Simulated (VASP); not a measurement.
# BaTiO3: structure and properties in VASP, part 2 of 6

Wanted: the relaxed cell of BaTiO3 and its properties. Left out of this account: 1 further run (relaxation: it shows nothing beyond the runs told). The start is a cell from a database of measured crystal structures.

VASP 6.6.1; PBEsol; plane waves and PAW (Ba_sv, Ti_sv, O).

So far, gap on the k-mesh (eV): step 2 (full relaxation (PBEsol)) 1.84.

## (3) Second relaxation

The basis stayed that of the start cell while the cell moved. A rerun from the cell reached resets it; the error of the finite cutoff stays.

INCAR reads:

```
SYSTEM = BaTiO3
PREC = Accurate
ENCUT = 520
EDIFF = 1E-06
NELM = 100
ISMEAR = 0
SIGMA = 0.05
LREAL = .FALSE.
ALGO = Normal
GGA = PS
NBANDS = 26
LASPH = .TRUE.
LORBIT = 11
LWAVE = .FALSE.
LCHARG = .FALSE.
KPAR = 4
IBRION = 2
NSW = 60
ISIF = 3
EDIFFG = -0.01
```

POSCAR reads:

```
BaTiO3
1.0
    3.9843571932      0.0000000000      0.0000000000
    0.0000000000      3.9843571932      0.0000000000
    0.0000000000      0.0000000000      3.9843571932
Ba Ti O
1 1 3
Direct
    0.5000000000      0.5000000000      0.5000000000
    0.0000000000      0.0000000000      0.0000000000
    0.5000000000      0.0000000000      0.0000000000
    0.0000000000      0.5000000000      0.0000000000
    0.0000000000      0.0000000000      0.5000000000
```

KPOINTS reads:

```
Automatic mesh
0
Gamma
5 5 5
0 0 0
```

The projector-augmented-wave data sets are Ba_sv, Ti_sv and O (PBE family, release 64).

Run with:

```
mpirun -np 4 vasp_std
```

The program printed:

```text
[banner, memory and clock lines left out]
running    4 mpi-ranks, on    1 nodes
 distrk:  each k-point on    1 cores,    4 groups
 distr:  one band on    1 cores,    1 groups

 POSCAR found type information on POSCAR BaTiO
 POSCAR found :  3 types and       5 ions
 [... a notice as in an earlier step ...]

 LDA part: xc-table for (Slater+PW92), standard interpolation
 POSCAR, INCAR and KPOINTS ok, starting setup
 FFT: planning ... GRIDC
 FFT: planning ... GRID_SOFT
 FFT: planning ... GRID
 WAVECAR not read
 entering main loop
       N       E                     dE             d eps       ncg     rms          rms(c)
DAV:   1     0.432208700759E+03    0.43221E+03   -0.20584E+04   520   0.163E+03
DAV:   2    -0.768483801250E+01   -0.43989E+03   -0.42514E+03   614   0.437E+02
DAV:   3    -0.502524299755E+02   -0.42568E+02   -0.42221E+02   626   0.140E+02
DAV:   4    -0.522445919950E+02   -0.19922E+01   -0.19901E+01   808   0.271E+01
DAV:   5    -0.522780004575E+02   -0.33408E-01   -0.33396E-01   686   0.345E+00    0.229E+01
DAV:   6    -0.421935415698E+02    0.10084E+02   -0.60791E+01   766   0.701E+01    0.986E+00
DAV:   7    -0.421129565502E+02    0.80585E-01   -0.89602E+00   636   0.214E+01    0.653E+00
DAV:   8    -0.419888505321E+02    0.12411E+00   -0.13453E+00   638   0.106E+01    0.233E+00
DAV:   9    -0.419910074719E+02   -0.21569E-02   -0.23112E-01   652   0.333E+00    0.105E+00
DAV:  10    -0.419872222035E+02    0.37853E-02   -0.10250E-01   672   0.218E+00    0.878E-01
DAV:  11    -0.419790269866E+02    0.81952E-02   -0.47742E-02   770   0.179E+00    0.165E-01
DAV:  12    -0.419786371798E+02    0.38981E-03   -0.22142E-03   612   0.429E-01    0.821E-02
DAV:  13    -0.419791507768E+02   -0.51360E-03   -0.47732E-03   740   0.495E-01    0.192E-01
DAV:  14    -0.419785321218E+02    0.61865E-03   -0.22586E-03   706   0.326E-01    0.702E-02
DAV:  15    -0.419785220656E+02    0.10056E-04   -0.14508E-04   632   0.806E-02    0.241E-02
DAV:  16    -0.419785216554E+02    0.41012E-06   -0.98927E-06   734   0.190E-02
   1 F= -.41978522E+02 E0= -.41978522E+02  d E =-.419785E+02
 curvature:   0.00 expect dE= 0.000E+00 dE for cont linesearch  0.000E+00
 trial: gam= 0.00000 g(F)=  0.000E+00 g(S)=  0.989E-05 ort = 0.000E+00 (trialstep = 0.100E+01)
 search vector abs. value=  0.989E-05
 reached required accuracy - stopping structural energy minimisation
```

Elapsed: 8.8 s, on 4 MPI ranks of AMD EPYC 7R43, shared host; peak memory 0.59 GiB.

OUTCAR, selected parts (step 3):

```text
  LATTYP: Found a simple cubic cell.
 ALAT       =     3.9843571932

The static configuration has the point symmetry O_h .

 Found     10 irreducible k-points:

   ENCUT  =  520.0 eV  38.22 Ry    6.18 a.u.   7.41  7.41  7.41*2*pi/ulx,y,z

   NELECT =      40.0000    total number of electrons

 E-fermi :   4.0518

 k-point     1 :       0.0000    0.0000    0.0000
  band No.  band energies     occupation
    ...
     16       2.6658      2.00000
     17       2.6658      2.00000
     18       3.6665      2.00000
     19       3.6665      2.00000
     20       3.6665      2.00000
     21       5.5191      0.00000
     22       5.5191      0.00000
     23       5.5191      0.00000
     24       7.8232      0.00000
     25       7.8232      0.00000
    ...

 k-point     2 :       0.2000    0.0000    0.0000
  band No.  band energies     occupation
    ...
     16       2.2770      2.00000
     17       2.3216      2.00000
     18       2.8189      2.00000
     19       3.4143      2.00000
     20       3.4143      2.00000
     21       5.5768      0.00000
     22       6.2541      0.00000
     23       6.2541      0.00000
     24       7.8274      0.00000
     25       8.7407      0.00000
    ...

  Total       -0.0184869     -0.0184869     -0.0184869     -0.0000000      0.0000000     -0.0000000
  in kB       -0.4682731     -0.4682731     -0.4682731     -0.0000000      0.0000000     -0.0000000
  external PRESSURE =      -0.4682731 kB  Pullay stress =       0.0000000 kB

  energy-cutoff  :      520.00
  volume of cell :       63.25
      direct lattice vectors                 reciprocal lattice vectors
     3.984357193  0.000000000  0.000000000     0.250981514  0.000000000  0.000000000
     0.000000000  3.984357193  0.000000000     0.000000000  0.250981514  0.000000000
     0.000000000  0.000000000  3.984357193     0.000000000  0.000000000  0.250981514

 POSITION                                       TOTAL-FORCE (eV/Angst)
 -----------------------------------------------------------------------------------
      1.99218      1.99218      1.99218         0.000000      0.000000      0.000000
      0.00000      0.00000      0.00000         0.000000      0.000000      0.000000
      1.99218      0.00000      0.00000         0.000000      0.000000      0.000000
      0.00000      1.99218      0.00000         0.000000      0.000000      0.000000
      0.00000      0.00000      1.99218         0.000000      0.000000      0.000000
 -----------------------------------------------------------------------------------
    total drift:                               -0.000000     -0.000000      0.000000

  FREE ENERGIE OF THE ION-ELECTRON SYSTEM (eV)
  ---------------------------------------------------
  free  energy   TOTEN  =       -41.9785216554 eV

  energy  without entropy=      -41.9785216554  energy(sigma->0) =      -41.97852166

 total charge
# of ion       s       p       d       tot
------------------------------------------
    1        2.004   5.636   0.347   7.987
    2        2.216   6.284   1.720  10.220
    3        1.559   3.453   0.000   5.013
    4        1.559   3.453   0.000   5.013
    5        1.559   3.453   0.000   5.013
--------------------------------------------------
tot          8.898  22.279   2.067  33.244

[... 5 parts as in an earlier step ...]

[... 6 further parts left out ...]
```

Little changed from the start: no atom moved by 0.005 Å and no cell edge by 0.1 %.

Numbers from this step:

```yaml
pressure: -0.04683 GPa
scf_cycles_over_all_ionic_steps: 16
gap_on_the_k_mesh: 1.842 eV
least_direct_gap_on_the_k_mesh: 1.853 eV
```

It ends with forces that vanish by symmetry and a pressure of -0.05 GPa. The volume moved by under 0.01 %: the run met its threshold at the first step.

## (4) Single point with fields (PBEsol)

A single point on the relaxed cell gives a clean self-consistent state, with density, ELF and potential written out.

INCAR: that of step 3 with these lines changed.

```diff
@@ -14,7 +14,5 @@
 LWAVE = .FALSE.
-LCHARG = .FALSE.
-KPAR = 4
-IBRION = 2
-NSW = 60
-ISIF = 3
-EDIFFG = -0.01
+LCHARG = .TRUE.
+ISIF = 2
+LELF = .TRUE.
+LVHAR = .TRUE.
```

POSCAR is that of step 3.

KPOINTS is that of step 3.

Run with:

```
mpirun -np 4 vasp_std
```

The program printed:

```text
[banner, memory and clock lines left out]
running    4 mpi-ranks, on    1 nodes
 distrk:  each k-point on    4 cores,    1 groups
 distr:  one band on    1 cores,    4 groups

 POSCAR found type information on POSCAR BaTiO
 POSCAR found :  3 types and       5 ions
 [... a notice as in an earlier step ...]

 LDA part: xc-table for (Slater+PW92), standard interpolation
|                                                                             |
|           W    W    AA    RRRRR   N    N  II  N    N   GGGG   !!!           |
|           W    W   A  A   R    R  NN   N  II  NN   N  G    G  !!!           |
|           W    W  A    A  R    R  N N  N  II  N N  N  G       !!!           |
|           W WW W  AAAAAA  RRRRR   N  N N  II  N  N N  G  GGG   !            |
|           WW  WW  A    A  R   R   N   NN  II  N   NN  G    G                |
|           W    W  A    A  R    R  N    N  II  N    N   GGGG   !!!           |
|                                                                             |
|     The number of bands has been changed from the values supplied in        |
|     The orbitals not found in the WAVECAR file will be initialized with     |
|     random numbers, which is usually adequate. For correlated               |
|     calculations, however, you should redo the groundstate calculation.     |
|     I found NBANDS = 26. Now, NBANDS = 28.                                  |
|                                                                             |

 POSCAR, INCAR and KPOINTS ok, starting setup
 FFT: planning ... GRIDC
 FFT: planning ... GRID_SOFT
 FFT: planning ... GRID
 WAVECAR not read
 entering main loop
       N       E                     dE             d eps       ncg     rms          rms(c)
DAV:   1     0.421593498392E+03    0.42159E+03   -0.20628E+04   560   0.153E+03
DAV:   2    -0.111678703674E+02   -0.43276E+03   -0.41542E+03   636   0.420E+02
DAV:   3    -0.502603138860E+02   -0.39092E+02   -0.38715E+02   660   0.129E+02
DAV:   4    -0.522352787884E+02   -0.19750E+01   -0.19707E+01   856   0.261E+01
DAV:   5    -0.522780315875E+02   -0.42753E-01   -0.42733E-01   712   0.352E+00    0.229E+01
DAV:   6    -0.422564993623E+02    0.10022E+02   -0.52220E+01   816   0.651E+01    0.977E+00
DAV:   7    -0.421262429676E+02    0.13026E+00   -0.80058E+00   744   0.205E+01    0.670E+00
DAV:   8    -0.419855259889E+02    0.14072E+00   -0.10248E+00   636   0.956E+00    0.239E+00
DAV:   9    -0.419960694528E+02   -0.10543E-01   -0.19055E-01   692   0.279E+00    0.119E+00
DAV:  10    -0.419808013626E+02    0.15268E-01   -0.93853E-02   668   0.269E+00    0.460E-01
DAV:  11    -0.419786663085E+02    0.21351E-02   -0.12827E-02   840   0.789E-01    0.851E-02
DAV:  12    -0.419785990009E+02    0.67308E-04   -0.20453E-03   696   0.425E-01    0.106E-01
DAV:  13    -0.419785242294E+02    0.74771E-04   -0.24600E-04   640   0.110E-01    0.166E-02
DAV:  14    -0.419785232565E+02    0.97295E-06   -0.34934E-05   720   0.349E-02    0.205E-02
DAV:  15    -0.419785234167E+02   -0.16025E-06   -0.92664E-07   408   0.659E-03
   1 F= -.41978523E+02 E0= -.41978523E+02  d E =-.357267E-23
```

The job ended after 8.6 s (4 MPI ranks; peak memory 0.37 GiB).

From OUTCAR (step 4):

```text
The static configuration has the point symmetry O_h .

 Found     10 irreducible k-points:

   k-points           NKPTS =     10   k-points in BZ     NKDIM =     10   number of bands    NBANDS=     28

   NELECT =      40.0000    total number of electrons

 E-fermi :   4.0225

 k-point     1 :       0.0000    0.0000    0.0000
  band No.  band energies     occupation
    ...
     16       2.6658      2.00000
     17       2.6658      2.00000
     18       3.6664      2.00000
     19       3.6664      2.00000
     20       3.6664      2.00000
     21       5.5162      0.00000
     22       5.5162      0.00000
     23       5.5162      0.00000
     24       7.8196      0.00000
     25       7.8196      0.00000
    ...

 k-point     2 :       0.2000    0.0000    0.0000
  band No.  band energies     occupation
    ...
     16       2.2768      2.00000
     17       2.3216      2.00000
     18       2.8187      2.00000
     19       3.4140      2.00000
     20       3.4140      2.00000
     21       5.5738      0.00000
     22       6.2514      0.00000
     23       6.2514      0.00000
     24       7.8238      0.00000
     25       8.7374      0.00000
    ...

  Total        0.0240755      0.0240755      0.0240755      0.0000000      0.0000000      0.0000000
  in kB        0.6098327      0.6098327      0.6098327      0.0000000      0.0000000      0.0000000
  external PRESSURE =       0.6098327 kB  Pullay stress =       0.0000000 kB

  FREE ENERGIE OF THE ION-ELECTRON SYSTEM (eV)
  ---------------------------------------------------
  free  energy   TOTEN  =       -41.9785234167 eV

  energy  without entropy=      -41.9785234167  energy(sigma->0) =      -41.97852342

 total charge
# of ion       s       p       d       tot
------------------------------------------
    1        2.004   5.636   0.347   7.987
    2        2.216   6.284   1.721  10.221
    3        1.559   3.453   0.000   5.012
    4        1.559   3.453   0.000   5.012
    5        1.559   3.453   0.000   5.012
--------------------------------------------------
tot          8.898  22.279   2.068  33.245

[... 8 parts as in an earlier step ...]

[... 5 further parts left out ...]
```

Numbers from this step:

| Property | Result |
| --- | --- |
| SCF cycles | 15 |
| bands | 28 |
| Fermi energy | 4.022 eV |
| pressure | 0.06098 GPa |
| gap on the k-mesh | 1.839 eV |
| least direct gap on the k-mesh | 1.850 eV |

Valence electrons inside each PAW sphere by angular momentum. Sphere charges, by row:

```csv
atom,s (e),p (e),d (e),tot (e)
Ba1,2.004,5.636,0.347,7.987
Ti2,2.216,6.284,1.721,10.22
O3,1.559,3.453,0,5.012
O4,1.559,3.453,0,5.012
O5,1.559,3.453,0,5.012
```

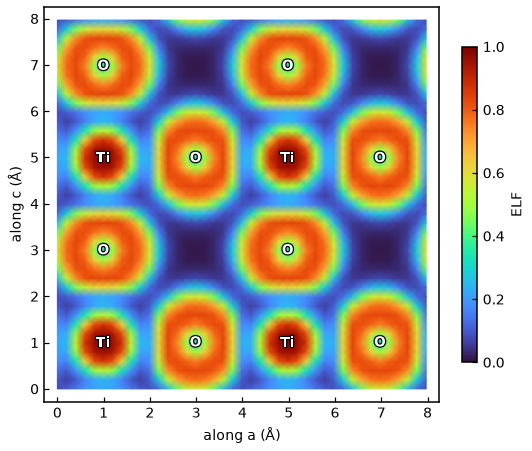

ELF in the ac plane at fractional y = 0.000, with atoms of Ti and O within 0.2 Å of it. It is the smooth field of the valence electrons, not physical close to the nuclei. The map starts off the cell's origin, so that atoms lie inside it.

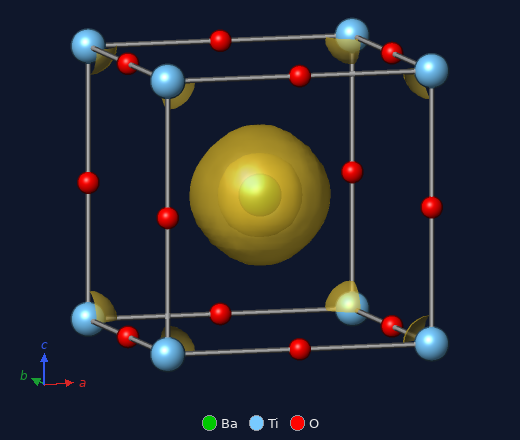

Surface of ELF = 0.85.

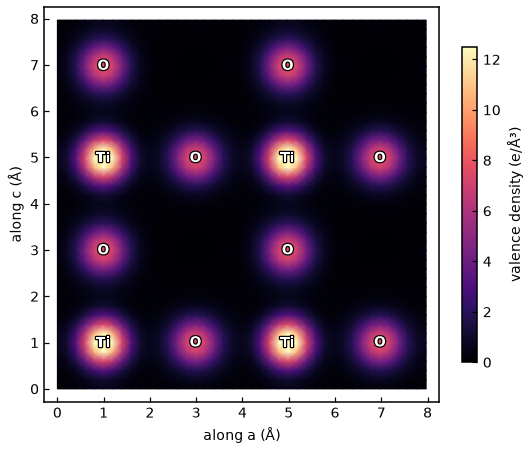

Valence density in the ac plane at fractional y = 0.000, with atoms of Ti and O within 0.2 Å of it. It is the smooth field of the valence electrons, not physical close to the nuclei. The map starts off the cell's origin, so that atoms lie inside it.

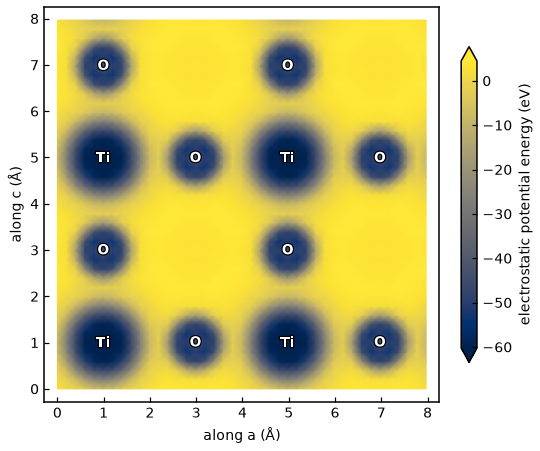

Electrostatic potential energy in the ac plane at fractional y = 0.000, with atoms of Ti and O within 0.2 Å of it. With pseudopotentials it is smooth inside the atoms' cores, unlike the true potential. The map starts off the cell's origin, so that atoms lie inside it.

In this run the pressure is 0.06 GPa, small enough to go on.

## (5) Band structure (PBEsol)

Levels along the symmetry lines show where the bands peak and cross; KPOINTS_OPT computes them in the converged potential.

INCAR reads:

```
SYSTEM = BaTiO3
PREC = Accurate
ENCUT = 520
EDIFF = 1E-06
NELM = 100
ISMEAR = 0
SIGMA = 0.05
LREAL = .FALSE.
ALGO = Normal
GGA = PS
NBANDS = 35
LASPH = .TRUE.
LORBIT = 11
LWAVE = .FALSE.
LCHARG = .FALSE.
KPAR = 4
```

POSCAR is that of step 4.

KPOINTS is that of step 4.

KPOINTS_OPT reads:

```
Line mode
16
Line-mode
Reciprocal
  0.00000000   0.00000000   0.00000000 GAMMA
  0.00000000   0.50000000   0.00000000 X

  0.00000000   0.50000000   0.00000000 X
  0.50000000   0.50000000   0.00000000 M

  0.50000000   0.50000000   0.00000000 M
  0.00000000   0.00000000   0.00000000 GAMMA

  0.00000000   0.00000000   0.00000000 GAMMA
  0.50000000   0.50000000   0.50000000 R

  0.50000000   0.50000000   0.50000000 R
  0.00000000   0.50000000   0.00000000 X

  0.50000000   0.50000000   0.00000000 M
  0.50000000   0.50000000   0.50000000 R
```

Run with:

```
mpirun -np 4 vasp_std
```

The program printed:

```text
[... set-up lines as in an earlier step ...]
 entering main loop
       N       E                     dE             d eps       ncg     rms          rms(c)
DAV:   1     0.381221845149E+03    0.38122E+03   -0.19557E+04   700   0.122E+03
DAV:   2    -0.143559760909E+02   -0.39558E+03   -0.36535E+03   762   0.343E+02
DAV:   3    -0.507141683578E+02   -0.36358E+02   -0.35788E+02   835   0.108E+02
DAV:   4    -0.522501608044E+02   -0.15360E+01   -0.15278E+01  1013   0.192E+01
DAV:   5    -0.522784856221E+02   -0.28325E-01   -0.28317E-01   890   0.246E+00    0.228E+01
DAV:   6    -0.425088192345E+02    0.97697E+01   -0.28141E+01   843   0.520E+01    0.982E+00
DAV:   7    -0.421419010368E+02    0.36692E+00   -0.53357E+00   867   0.171E+01    0.693E+00
DAV:   8    -0.419989170578E+02    0.14298E+00   -0.91945E-01   905   0.828E+00    0.238E+00
DAV:   9    -0.420275497322E+02   -0.28633E-01   -0.15842E-01   845   0.229E+00    0.199E+00
DAV:  10    -0.419798808065E+02    0.47669E-01   -0.18454E-01   747   0.384E+00    0.240E-01
DAV:  11    -0.419787454559E+02    0.11354E-02   -0.11774E-02   824   0.104E+00    0.227E-01
DAV:  12    -0.419785352160E+02    0.21024E-03   -0.16053E-03   919   0.332E-01    0.402E-02
DAV:  13    -0.419785318551E+02    0.33609E-05   -0.22289E-04   885   0.132E-01    0.352E-02
DAV:  14    -0.419785215727E+02    0.10282E-04   -0.40663E-05   839   0.549E-02    0.569E-03
DAV:  15    -0.419785215196E+02    0.53093E-07   -0.28673E-06   817   0.141E-02
   1 F= -.41978522E+02 E0= -.41978522E+02  d E =-.683089E-31
 Start KPOINTS_OPT (optional k-point list driver)
k-point batch [1-10\96]
       N       E                     dE             ncg
DAV:   1     0.599765531877E+02   -0.21122E+04      700
DAV:   2    -0.355979894567E+04   -0.36198E+04      772
DAV:   3    -0.388557886883E+04   -0.32578E+03      858
DAV:   4    -0.389708540637E+04   -0.11507E+02      984
DAV:   5    -0.389737710277E+04   -0.29170E+00      808
DAV:   6    -0.389738372778E+04   -0.66250E-02      876
DAV:   7    -0.389738393016E+04   -0.20238E-03      858
DAV:   8    -0.389738393704E+04   -0.68823E-05      774
DAV:   9    -0.389738393727E+04   -0.22960E-06      639
[...]
k-point batch [91-96\96]
       N       E                     dE             ncg
DAV:   1     0.571192003289E+04   -0.90869E+04      420
DAV:   2     0.336608665292E+04   -0.23458E+04      460
DAV:   3     0.314285892673E+04   -0.22323E+03      531
DAV:   4     0.313228956327E+04   -0.10569E+02      624
DAV:   5     0.313214262356E+04   -0.14694E+00      496
DAV:   6     0.313213866716E+04   -0.39564E-02      559
DAV:   7     0.313213856943E+04   -0.97731E-04      501
DAV:   8     0.313213856574E+04   -0.36851E-05      447
DAV:   9     0.313213856563E+04   -0.11501E-06      376
```

Run time: 41 s. Hardware: 4 MPI ranks; peak memory 0.68 GiB.

Parts of OUTCAR (step 5):

```text
   k-points           NKPTS =     10   k-points in BZ     NKDIM =     10   number of bands    NBANDS=     35

   NELECT =      40.0000    total number of electrons

 E-fermi :   4.0819

 k-point     1 :       0.0000    0.0000    0.0000
  band No.  band energies     occupation
    ...
     16       2.6660      2.00000
     17       2.6660      2.00000
     18       3.6666      2.00000
     19       3.6666      2.00000
     20       3.6666      2.00000
     21       5.5182      0.00000
     22       5.5182      0.00000
     23       5.5182      0.00000
     24       7.8220      0.00000
     25       7.8220      0.00000
    ...

  Total        0.0020016      0.0020016      0.0020016     -0.0000000      0.0000000     -0.0000000
  in kB        0.0506997      0.0506997      0.0506997     -0.0000000      0.0000000     -0.0000000
  external PRESSURE =       0.0506997 kB  Pullay stress =       0.0000000 kB

  FREE ENERGIE OF THE ION-ELECTRON SYSTEM (eV)
  ---------------------------------------------------
  free  energy   TOTEN  =       -41.9785215196 eV

  energy  without entropy=      -41.9785215196  energy(sigma->0) =      -41.97852152

[... 8 parts as in an earlier step ...]

[... 9 further parts left out ...]
```

Numbers from this step:

```yaml
bands: 35
fermi_energy: 4.082 eV
pressure: 0.005070 GPa
least_gap_on_mesh_and_path: 1.720 eV
least_direct_gap_on_mesh_and_path: 1.852 eV
valence_top_at_k: 0.5, 0.5, 0.5
```

Electronic bands along the path, in eV, zero at the valence-band top; v1 is the highest filled band, c1 the lowest empty one:

```csv
point,v4,v3,v2,v1,c1,c2,c3,c4
Γ,-1.13,-0.13,-0.13,-0.13,1.72,1.72,1.72,4.02
X,-1.87,-1.87,-0.72,-0.72,1.89,3.55,3.55,4.03
M,-1.74,-0.87,-0.87,-0.09,3.56,3.56,3.98,4.89
Γ,-1.13,-0.13,-0.13,-0.13,1.72,1.72,1.72,4.02
R,-2.41,0.00,0.00,0.00,4.25,4.25,4.25,6.69
X,-1.87,-1.87,-0.72,-0.72,1.89,3.55,3.55,4.03
jump to M,-1.74,-0.87,-0.87,-0.09,3.56,3.56,3.98,4.89
R,-2.41,0.00,0.00,0.00,4.25,4.25,4.25,6.69
```

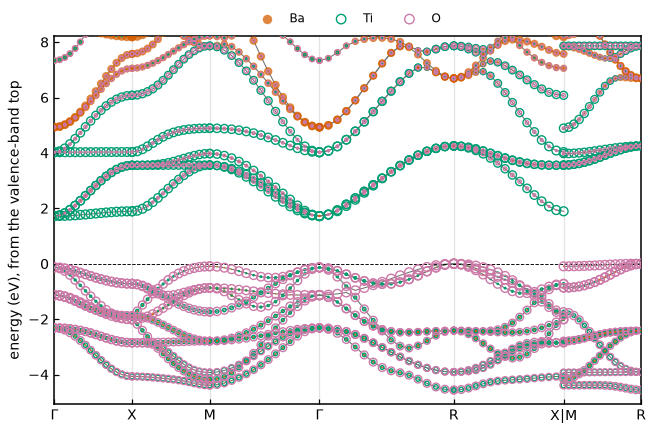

Electronic bands along the path; dots are coloured as in the legend, and their area grows with the weight.

The path lowers the gap by 0.12 eV against the mesh alone, so a band edge lies off the mesh.

The path shows an indirect gap of 1.72 eV (valence top at R, conduction bottom at Γ). The least direct gap is 1.85 eV.

[end of part 2 of 6]

[Lines on the potential files, build, host, timing and source positions are cut from VASP's logs without a mark.]

[Logs are printed without paths, hosts, clocks, repeated set-up lines and the standing remarks that a program may print on its own settings, such as how far it seeks lower states.]

[Hosts, paths, dates, database ids (printed as entryN), source tags and the programs' standing remarks are cut or masked in the printed files.]

[A measured line is paired with the nearest computed mode of its activity, which favours agreement.]

[In band tables of VASP the shares of atoms and orbitals are scaled to a sum of 1 inside the atoms' spheres.]
